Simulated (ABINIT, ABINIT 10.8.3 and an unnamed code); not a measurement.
# Do two plane-wave codes agree on ZnGa2S4 (P-42m)?

At matched settings, how closely do two programs agree for ZnGa2S4 (P-42m)?

Program: ABINIT 10.8.3 and the unnamed code. Level of theory: LDA and many-body steps on it, plane waves. Results are calculated unless marked as measured.

### Step 1. The starting structure

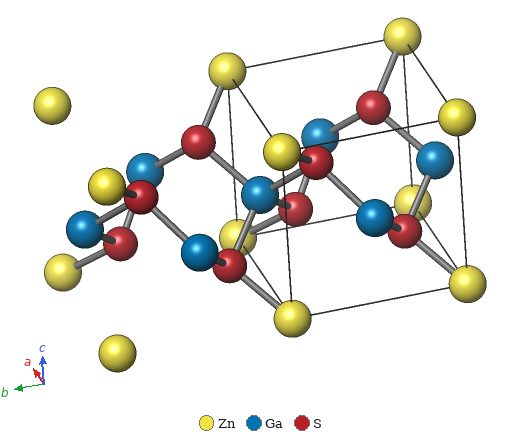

The cell as given, from a free direction (zinc yellow, gallium blue, sulfur red). 1×2×1 cells are drawn. Bonds to atoms that aren't drawn are left out. Some periodic images of atoms are drawn too.

Coordinates:

```cif
data_structure
_symmetry_space_group_name_H-M 'P-42m'
_symmetry_Int_Tables_number 111
_cell_length_a 5.1945
_cell_length_b 5.1945
_cell_length_c 5.3687
_cell_angle_alpha 90.000
_cell_angle_beta 90.000
_cell_angle_gamma 90.000
_cell_volume 144.86
loop_
_atom_site_label
_atom_site_type_symbol
_atom_site_symmetry_multiplicity
_atom_site_Wyckoff_symbol
_atom_site_fract_x
_atom_site_fract_y
_atom_site_fract_z
_atom_site_occupancy
Zn1 Zn 1 a 0.00000 0.00000 0.00000 1
Ga1 Ga 2 f 0.00000 0.50000 0.50000 1
S1 S 4 n 0.73767 0.73767 0.24476 1
```

The cell and positions are those that the Materials Project relaxed with its own functionals (PBE, PBE+U or r2SCAN), kept fixed.

### Step 2. Empty states on the mesh, 2×2×2 mesh, 407 bands

This step: ABINIT 10.8.3; DFT, LDA, plane waves, norm-conserving pseudopotentials.

The sums over transitions need many empty states on a uniform mesh; this step solves for them.

File run.abi:

```
acell 3*1.0 Angstrom
rprim 
  5.194523920000 0.000000000000 0.000000000000
  0.000000000000 5.194523920000 0.000000000000
  0.000000000000 0.000000000000 5.368694140000
ntypat 3
znucl 30 31 16
natom 7
typat 1 2 2 3 3 3 3
xred 
  0.000000000000 0.000000000000 0.000000000000
  0.000000000000 0.500000000000 0.500000000000
  0.500000000000 0.000000000000 0.500000000000
  0.737674620000 0.737674620000 0.244756070000
  0.262325380000 0.262325380000 0.244756070000
  0.262325380000 0.737674620000 0.755243930000
  0.737674620000 0.262325380000 0.755243930000
pp_dirpath "pseudos"
pseudos "Zn.upf, Ga.upf, S.upf"
ecut 45
ngkpt 2 2 2
nshiftk 1
shiftk 0 0 0
kptopt 1
chksymbreak 0
iscf -2
irdden 1
istwfk *1
nband 407
nbdbuf 36
tolwfr 1e-09
nstep 60
prtvol 0
indata_prefix "in"
outdata_prefix "out"
tmpdata_prefix "tmp"
```

Launch:

```console
$ OMP_NUM_THREADS=1 mpirun -n 4 abinit run.abi > log
```

Numbers of over 12 decimals in the logs are rounded to 6 here.

Log:

```text
.Version 10.8.3 of ABINIT. v10.8.2 released Aug 2026.

 Symmetries : space group P-4 2 m (#111); Bravais tP (primitive tetrag.)
[... echo of the input left out ...]
== DATASET  1 ==================================================================
-   mpi_nproc: 4, omp_nthreads: 1 (-1 if OMP is not activated)

--- !DatasetInfo
iteration_state: {dtset: 1, }
dimensions: {natom: 7, nkpt: 6, mband: 407, nsppol: 1, nspinor: 1, nspden: 1, mpw: 14128, }
cutoff_energies: {ecut:  45.0, pawecutdg:  -1.0, }
[...]
3.57518    3.59624    3.60123    3.64124    3.64681    3.64682    3.64862    3.65527
   3.65528    3.66480    3.67449    3.67457    3.68940    3.68963    3.70035    3.70204
   3.70229    3.70626    3.70688    3.71120    3.73589    3.74326    3.74815
 prteigrs : prtvol=0 or 1, do not print more k-points.

== END DATASET(S) ==============================================================
================================================================================

 -outvars: echo values of variables after computation  --------
            nband         407
             nkpt           6
          spgroup         111
 [... the other variables as echoed above ...]

 Calculation completed.
```

Hardware: 4 MPI ranks of Arm Neoverse V2, shared host.

This step gave:

* gap: 1.823 eV
* k of the valence top: 0, 0, 0
* k of the conduction bottom: 0, 0, 0
* least direct gap: 1.823 eV
* k points computed: 6
* lowest point of the top converged band, above the valence top: 90.9356 eV

On this mesh the gap is 1.823 eV.

The density comes from a self-consistent run that is not shown.

### Step 3. Screening, 2×2×2 mesh, 177 bands, screening to 141.5 eV

The RPA dielectric matrix is built and inverted for each q.

This step: RPA screening on LDA, plane waves, norm-conserving pseudopotentials.

Edit run.abi of step 2 so:

```diff
@@ -25,10 +25,11 @@
 chksymbreak 0
-iscf -2
-irdden 1
 istwfk *1
-nband 407
-nbdbuf 36
-tolwfr 1e-09
-nstep 60
-prtvol 0
+occopt 1
+irdwfk 1
+optdriver 3
+nband 177
+ecuteps 5.2
+inclvkb 2
+awtr 1
+symchi 1
 indata_prefix "in"
```

Log:

```text
.Version 10.8.3 of ABINIT. v10.8.2 released Aug 2026.

 Symmetries : space group P-4 2 m (#111); Bravais tP (primitive tetrag.)
[... echo of the input left out ...]
== DATASET  1 ==================================================================
-   mpi_nproc: 4, omp_nthreads: 1 (-1 if OMP is not activated)

--- !DatasetInfo
iteration_state: {dtset: 1, }
dimensions: {natom: 7, nkpt: 6, mband: 177, nsppol: 1, nspinor: 1, nspden: 1, mpw: 14128, }
cutoff_energies: {ecut:  45.0, pawecutdg:  -1.0, }
electrons: {nelect:   8.60000000E+01, charge:   0.00000000E+00, occopt:   1.00000000E+00, tsmear:   1.00000000E-02, }

 SCREENING: Calculation of the susceptibility and dielectric matrices

 Based on a program developped by R.W. Godby, V. Olevano, G. Onida, and L. Reining.
 Incorporated in ABINIT by V. Olevano, G.-M. Rignanese, and M. Torrent.
.Using double precision arithmetic ; gwpc =  8

[... cell and pseudopotentials left out ...]
--------------------------------------------------------------------------------

 ==== K-mesh for the wavefunctions ====
 Number of points in the irreducible wedge :     6
[... list of points left out ...]
 Together with  8 symmetry operations and time-reversal symmetry
 yields     8 points in the full Brillouin Zone.

 ==== Q-mesh for the screening function ====
 Number of points in the irreducible wedge :     6
[... list of points left out ...]
 Together with  8 symmetry operations and time-reversal symmetry
 yields     8 points in the full Brillouin Zone.

 setmesh: FFT mesh size selected  =    40x   40x   45
          total number of points  =        72000

 vcoul_init : cutoff-mode = AUXILIARY_FUNCTION
 q-points for optical limit:   1
     1)      0.000010    0.000020    0.000030

- screening: taking advantage of time-reversal symmetry
- Maximum band index for partially occupied states nbvw = 43
- Remaining bands to be divided among processors   nbcw = 134
- Number of bands treated by each node ~33

 Number of electrons calculated from density =   86.0000; Expected =   86.0000
 average of density, n =  0.087971
 r_s =    1.3948
 omega_plasma =   28.6106 [eV]

 calculating chi0 at frequencies [eV] :
  1    0.000000E+00    0.000000E+00
  2    0.000000E+00    2.861057E+01

--------------------------------------------------------------------------------
  q-point number  1        q = ( 0.000000, 0.000000, 0.000000) [r.l.u.]
--------------------------------------------------------------------------------
[... chi0 elements left out ...]
 For q-point:  0.000010 0.000020 0.000030
  dielectric constant =   9.4497
  dielectric constant without local fields =  10.7560

  Average fulfillment of the sum rule on Im[epsilon] for q-point    1 :     35.73  [%]
[... wings left out ...]
  q-point number  2        q = ( 0.500000, 0.000000, 0.000000) [r.l.u.]
--------------------------------------------------------------------------------
[... chi0 elements left out ...]
  Average fulfillment of the sum rule on Im[epsilon] for q-point    2 :     38.55  [%]

 [... 4 further q-points ...]
```

Numbers from this step:

```
ε∞ with local fields, on this mesh, along the program's q direction : 9.450
the same without local fields                                       : 10.76
plasma frequency                                                    : 28.61 eV
plane waves in the screening matrix                                 : 539
```

Local fields lower ε∞ by 12 %. On a Γ-centred mesh this coarse the value itself is usually too large, while a short band sum pulls it down.

### Step 4. ABINIT, norm-conserving, Godby-Needs plasmon pole

The self-energy is evaluated for the states that the input lists, and the levels follow from it, in one-shot runs by the linearised quasiparticle equation.

This step: G0W0 on LDA, plane waves, norm-conserving pseudopotentials.

Edit run.abi of step 3 so:

```diff
@@ -28,8 +28,15 @@
 irdwfk 1
-optdriver 3
+optdriver 4
 nband 177
+gwcalctyp 0
+ecutsigx 45
+symsigma 1
+nkptgw 1
+kptgw 
+  0.0000000000 0.0000000000 0.0000000000
+bdgw 
+  42 45
 ecuteps 5.2
-inclvkb 2
-awtr 1
-symchi 1
+irdscr 1
+ppmodel 1
 indata_prefix "in"
```

Log:

```text
.Version 10.8.3 of ABINIT. v10.8.2 released Aug 2026.

 Symmetries : space group P-4 2 m (#111); Bravais tP (primitive tetrag.)
[... echo of the input left out ...]
== DATASET  1 ==================================================================
-   mpi_nproc: 4, omp_nthreads: 1 (-1 if OMP is not activated)

--- !DatasetInfo
iteration_state: {dtset: 1, }
dimensions: {natom: 7, nkpt: 6, mband: 177, nsppol: 1, nspinor: 1, nspden: 1, mpw: 14128, }
cutoff_energies: {ecut:  45.0, pawecutdg:  -1.0, }
electrons: {nelect:   8.60000000E+01, charge:   0.00000000E+00, occopt:   1.00000000E+00, tsmear:   1.00000000E-02, }

 SIGMA: Calculation of the GW corrections

 Based on a program developped by R.W. Godby, V. Olevano, G. Onida, and L. Reining.
 Incorporated in ABINIT by V. Olevano, G.-M. Rignanese, and M. Torrent.
.Using double precision arithmetic ; gwpc =  8

[... cell and pseudopotentials left out ...]
--------------------------------------------------------------------------------

 ==== K-mesh for the wavefunctions ====
 Number of points in the irreducible wedge :     6
[... list of points left out ...]
 Together with  8 symmetry operations and time-reversal symmetry
 yields     8 points in the full Brillouin Zone.

 ==== Q-mesh for screening function ====
 Number of points in the irreducible wedge :     6
[... list of points left out ...]
 Together with  8 symmetry operations and time-reversal symmetry
 yields     8 points in the full Brillouin Zone.

 vcoul_init : cutoff-mode = AUXILIARY_FUNCTION
 q-points for optical limit:   1
     1)      0.000010    0.000020    0.000030
 setmesh: FFT mesh size selected  =    60x   60x   64
          total number of points  =       230400

 Number of electrons calculated from density =   86.0000; Expected =   86.0000
 average of density, n =  0.087971
 r_s =    1.3948
 omega_plasma =   28.6106 [eV]

 === KS Band Gaps ===
  >>>> For spin  1
   Minimum direct gap =   1.8234 [eV], located at k-point      :   0.0000  0.0000  0.0000
   Fundamental gap    =   1.8234 [eV], Top of valence bands at :   0.0000  0.0000  0.0000
                                       Bottom of conduction at :   0.0000  0.0000  0.0000
 SIGMA fundamental parameters:
 PLASMON POLE MODEL  1
 number of plane-waves for SigmaX                14063
 number of plane-waves for SigmaC and W            539
 number of plane-waves for wavefunctions         14063
 number of bands                                   177
 number of independent spin polarizations            1
 number of spinorial components                      1
 number of k-points in IBZ                           6
 number of q-points in IBZ                           6
 number of symmetry operations                       8
 number of k-points in BZ                            8
 number of q-points in BZ                            8
 number of frequencies for dSigma/dE                 9
 frequency step for dSigma/dE [eV]                0.25
 number of omega for Sigma on real axis              0
 max omega for Sigma on real axis  [eV]           0.00
 zcut for avoiding poles [eV]                     0.10

 EPSILON^-1 parameters (SCR file):
 dimension of the eps^-1 matrix on file            539
 dimension of the eps^-1 matrix used               539
 number of plane-waves for wavefunctions         14063
 number of bands                                   177
 number of q-points in IBZ                           6
 number of frequencies                               2
 number of real frequencies                          1
 number of imag frequencies                          1

 matrix elements of self-energy operator (all in [eV])

 Perturbative Calculation

--- !SelfEnergy_ee
iteration_state: {dtset: 1, }
kpoint     : [   0.000,    0.000,    0.000, ]
spin       : 1
KS_gap     :    1.823
QP_gap     :    3.245
Delta_QP_KS:    1.422
data: !SigmaeeData |
     Band     E0 <VxcDFT>   SigX SigC(E0)      Z dSigC/dE  Sig(E)    E-E0       E
       42   3.400 -14.285 -17.205   2.333   0.780  -0.281 -14.743  -0.458   2.942
       43   3.400 -14.285 -17.205   2.333   0.780  -0.281 -14.743  -0.458   2.942
       44   5.223 -12.766  -8.089  -3.475   0.802  -0.246 -11.802   0.964   6.187
       45   6.071 -12.598  -8.014  -3.366   0.807  -0.240 -11.616   0.982   7.053

== END DATASET(S) ==============================================================
================================================================================

 -outvars: echo values of variables after computation  --------
           etotal      0.0000000000E+00
            nband         177
             nkpt           6
          spgroup         111
 [... the other variables as echoed above ...]

 Calculation completed.
```

This step gave:

- G0W0 gap on the points computed: 3.245 eV
- starting gap on the mesh: 1.823 eV
- k of the valence top: 0, 0, 0
- k of the conduction bottom: 0, 0, 0
- Z at the valence top: 0.78
- Z at the conduction bottom: 0.802
- least direct G0W0 gap on the computed points: 3.245 eV

The gap on the mesh goes from 1.82 eV to 3.25 eV, a correction of +1.42 eV.

### Step 5. The unnamed code, norm-conserving, Godby-Needs plasmon pole

This step: unnamed code; G0W0 on LDA, plane waves, norm-conserving pseudopotentials.

G0W0 replaces the xc potential by the self-energy, built once from these orbitals. Only a window of levels is corrected, while the sums run over the empty bands that the input names.

File input.yaml:

```yaml
crystal:
  lattice:
    - [5.19452392, 0.0, 0.0]
    - [0.0, 5.19452392, 0.0]
    - [0.0, 0.0, 5.36869414]
  atoms:
    - { symbol: Zn, position: [0.0, 0.0, 0.0] }
    - { symbol: Ga, position: [0.0, 0.5, 0.5] }
    - { symbol: Ga, position: [0.5, 0.0, 0.5] }
    - { symbol: S, position: [0.73767462, 0.73767462, 0.24475607] }
    - { symbol: S, position: [0.26232538, 0.26232538, 0.24475607] }
    - { symbol: S, position: [0.26232538, 0.73767462, 0.75524393] }
    - { symbol: S, position: [0.73767462, 0.26232538, 0.75524393] }
kpoints:
  mp_grid: { grid: [2, 2, 2] }
hamiltonian:
  xc: lda
  pseudopotentials: { kind: nc, accuracy: stringent }
scf:
  occupations: { method: fixed }
gw:
  n_empty_bands: 134
  ecut_chi: 141.5
  qp_bands: [v2, c2]
  qp_kpoints: [[0.0, 0.0, 0.0]]
  screening: { model: godby_needs }
  pair_densities: pseudo
  plasmon_pole_fit_frequency: 28.6106
basis:
  ecutwfc: 1224.51
```

Launch:

```console
$ dft run input.yaml --threads 4 --pin off --max-ram 18432MiB --backend cpu --events-out ev --progress --plain --runs-dir out
```

Log:

```text
Warning: basis.ecutwfc = 1224.51 eV is below the records' recommended 1551.049016 eV, and the density's cutoff is lower with it unless basis.ecutrho_ratio is high enough to keep the records' density cutoff: compare with a run at a higher cutoff
Engine: dft, aarch64-unknown-linux-gnu
Pseudopotentials: kind: nc
Pseudopotential: Zn, nc, valence charge 20, recommended cutoff 1142.878222 eV (normal), Zn.nc.paw (PseudoDojo's, or run here from an input of PseudoDojo's; its table is named by hamiltonian.pseudopotentials.accuracy)
Pseudopotential: Ga, nc, valence charge 21, recommended cutoff 1551.049016 eV (normal), Ga.nc.paw (PseudoDojo's, or run here from an input of PseudoDojo's; its table is named by hamiltonian.pseudopotentials.accuracy)
Pseudopotential: S, nc, valence charge 6, recommended cutoff 734.707429 eV (normal), S.nc.paw (PseudoDojo's, or run here from an input of PseudoDojo's; its table is named by hamiltonian.pseudopotentials.accuracy)
Functional definition: SPW92
  exchange = slater_x
  correlation = pw_c
Crystal: 7 atoms, lattice volume = 144.864 Å³
Basis set: ecut = 1224.51 eV, 14063 PW (Γ)
Bands: 52, of which v1, the nominal top of the filled ones, is band 43 counted from 1 (42 counted from 0)
Symmetry: 8 space group operations
Space group: P-42m (ITA 111), of the structure as read, at distance tolerance 5.3e-5 Å
k-points: 6 of 8
Non-local potential: Zn, projectors of the file, l = 0: 2, l = 1: 2, l = 2: 2
Non-local potential: Ga, projectors of the file, l = 0: 2, l = 1: 2, l = 2: 2
Non-local potential: S, projectors of the file, l = 0: 2, l = 1: 2, l = 2: 2
Initial density: superposition of atomic densities (chi_scale 0.1, normalization cell, long waves kept (reshape's long-wave potential 0.06 eV rms))
Initial wavefunctions: pseudopotential atomic-orbital guess
Functional: x = slater, c = lda
SCF iter   1: F=—  HF=-20388.026506 eV  |F-HF|=—  |Δ(HF+E_count)|=         —  Δρ=5.26e-2  dr2=2.65e0  ethr=3.10e-3  ⟨swp⟩=5.0  Hψ=1060  notcnv=0  defer=32
preconditioner: auto → Resta (q_TF=auto, 2.501 Å⁻¹)  ε∞=4.0  [insulator: Δε(μ)=1.831 eV  Ē_g=14.011 eV  n_scr=32 (ndim 8)  ℏωp=24.3 eV  f_vac=0.005  ε∞_Penn≈4.0]
SCF iter   2: F=—  HF=-20387.287147 eV  |F-HF|=—  |Δ(HF+E_count)|=   7.39e-1  Δρ=2.10e-2  dr2=5.09e-1  ethr=3.08e-3  ⟨swp⟩=2.2  Hψ=446  notcnv=0  defer=40
SCF iter   3: F=—  HF=-20387.150525 eV  |F-HF|=—  |Δ(HF+E_count)|=   1.37e-1  Δρ=5.93e-3  dr2=5.14e-2  ethr=5.92e-4  ⟨swp⟩=2.7  Hψ=433  notcnv=0  defer=42
SCF iter   4: F=—  HF=-20387.141047 eV  |F-HF|=—  |Δ(HF+E_count)|=   9.48e-3  Δρ=1.50e-3  dr2=2.52e-3  ethr=5.98e-5  ⟨swp⟩=2.5  Hψ=413  notcnv=0  defer=42
SCF iter   5: F=—  HF=-20387.141511 eV  |F-HF|=—  |Δ(HF+E_count)|=   4.64e-4  Δρ=4.71e-4  dr2=2.46e-4  ethr=2.93e-6  ⟨swp⟩=2.0  Hψ=433  notcnv=0  defer=42
SCF iter   6: F=—  HF=-20387.141588 eV  |F-HF|=—  |Δ(HF+E_count)|=   7.73e-5  Δρ=1.18e-4  dr2=1.31e-5  ethr=2.86e-7  ⟨swp⟩=2.0  Hψ=554  notcnv=0  defer=41
SCF iter   7: F=—  HF=-20387.141592 eV  |F-HF|=—  |Δ(HF+E_count)|=   3.77e-6  Δρ=3.16e-5  dr2=7.60e-7  ethr=1.52e-8  ⟨swp⟩=2.3  Hψ=538  notcnv=0  defer=32
SCF iter   8: F=-20387.141592 eV  HF=-20387.141592 eV  |F-HF|=4.92e-8  |Δ(HF+E_count)|=   5.86e-8  Δρ=1.24e-5  dr2=8.82e-8  ethr=1.16e-10  ⟨swp⟩=12.8  Hψ=1430  notcnv=0
SCF 1 converged in 8 iterations: F = -20387.141592 eV  dr2 = 8.82e-8
NSCF: frozen V_eff on 6 k-points
G₀W₀ screening: q 1/6
[... further progress lines ...]
SCF converged after 8 iterations
Free energy (F): -20387.141592 eV
Harris-Foulkes:  -20387.141592 eV  (|F-HF|=4.92e-8)
Internal energy: -20387.141592 eV  (E = F + TS)
E sigma→0 (E₀):  -20387.141592 eV
Fermi energy:    6.355639 eV
--- Per-component energies (eV) ---
  E_band       = -2381.183858
  E_kinetic    = 9467.797521
  E_local      = -23728.214844  (includes V_loc(G=0)·N_el)
  E_nonlocal   = -4370.594740
  E_hartree    = 9411.295488
  E_xc         = -2321.553179
  E_vxc        = -2572.729182  (∫ρ·V_xc dr)
  E_ewald      = -8845.871838
  E_smearing   = -0.000000  (= −TS)
  E_closure    = 0.000000  (closes the sum)
  Σ components = -20387.141592   (vs F -20387.141592, Δ=0.00e0)
--- Band table (eV; the first three rows and the last of 6) ---
  k-point 0: bands = [... 39 lower, 4.8121, 6.2228, 6.3556, 6.3556, 8.1594, 9.0088, 9.1941, 9.3660, ... 5 higher]
  k-point 1: bands = [... 39 lower, 4.4245, 4.4675, 5.7304, 5.7304, 9.7111, 9.7448, 11.0397, 11.4561, ... 5 higher]
  k-point 2: bands = [... 39 lower, 4.7892, 4.7963, 5.3558, 5.5639, 10.1462, 10.2009, 10.4906, 11.1586, ... 5 higher]
  k-point 5: bands = [... 39 lower, 5.3523, 5.9412, 6.1957, 6.1957, 8.4933, 8.4933, 9.5069, 11.7791, ... 5 higher]
--- G₀W₀: ω_p = 28.6106 eV, 8 q-points, 134 empty bands' worth ---
  eigenvalues of the whole cell's RPA ε∞ on this k-mesh (on a slab, of 1 + 4πα/V) = 9.2865, 9.5492, 9.5492; static W/v taken at q = 0 is 0.105659
  GN-PPA: 520900/2466149 pairs with Re ω̃² < 0 across q-mesh
  bands read: the sum over 177 bands ends inside a degenerate multiplet in 2 slots, whose members it reads at an even weight; the widest, k=1: bands 177 to 178 (counted from 1) at 1/2 each
    ik  band        ε_KS         Σx   Σc(E_QP)       V_xc       Z   E_QP_lin       E_QP  E_QP is
     0    42      6.3556   -17.5777     2.6875   -14.2701  0.7736     5.7329     5.7355  root
     0    43      6.3556   -17.5777     2.6875   -14.2701  0.7736     5.7329     5.7355  root
     0    44      8.1594    -8.0998    -3.8600   -12.7687  0.7964     8.9725     8.9683  root
     0    45      9.0088    -8.0146    -3.7446   -12.5882  0.8002     9.8422     9.8378  root
```

Wall time 22 s (4 threads); peak memory 1.6 GiB; 87 s of CPU time.

In the SCF lines HF is the Harris–Foulkes energy and dr2 the Hartree energy of the density residual, in eV; the loop may stop once dr2 is under the threshold and the program's other checks hold. Hψ counts applications of the Hamiltonian.

This step gave:

```yaml
g0w0_gap_on_the_points_computed: 3.233 eV
starting_gap_on_the_mesh: 1.804 eV
z_at_the_valence_top: 0.7736
z_at_the_conduction_bottom: 0.7964
k_of_the_valence_top: 0, 0, 0
k_of_the_conduction_bottom: 0, 0, 0
gap_by_the_linearised_equation: 3.240 eV
```

Against G0W0 in ABINIT (2×2×2 mesh, 177 bands, screening to 141.5 eV, Godby-Needs plasmon pole), the gap moves by −0.012 eV.

(Continued in part 2 of 2.)

[Paths, hosts, dates, memory and timing lines, banners, echoed tables and standing remarks are left out of the program output.]

[Logs are printed without paths, hosts, clocks, repeated set-up lines and the standing remarks that a program may print on its own settings, such as how far it seeks lower states.]

[Runs of the session that timed out or met a known fault of the program may be left out.]

[Hosts, paths, dates, database ids (printed as entryN), source tags and the programs' standing remarks are cut or masked in the printed files.]

[G0W0 gaps are taken among the corrected bands and points alone; a level outside them can change the order at an edge.]

[Where the unnamed code stands beside ABINIT at settings called matched, ABINIT's density can come from a denser mesh and the files from another edition; pairs whose starting gaps differed by over 0.03 eV were left out, so agreement reads better than it is.]
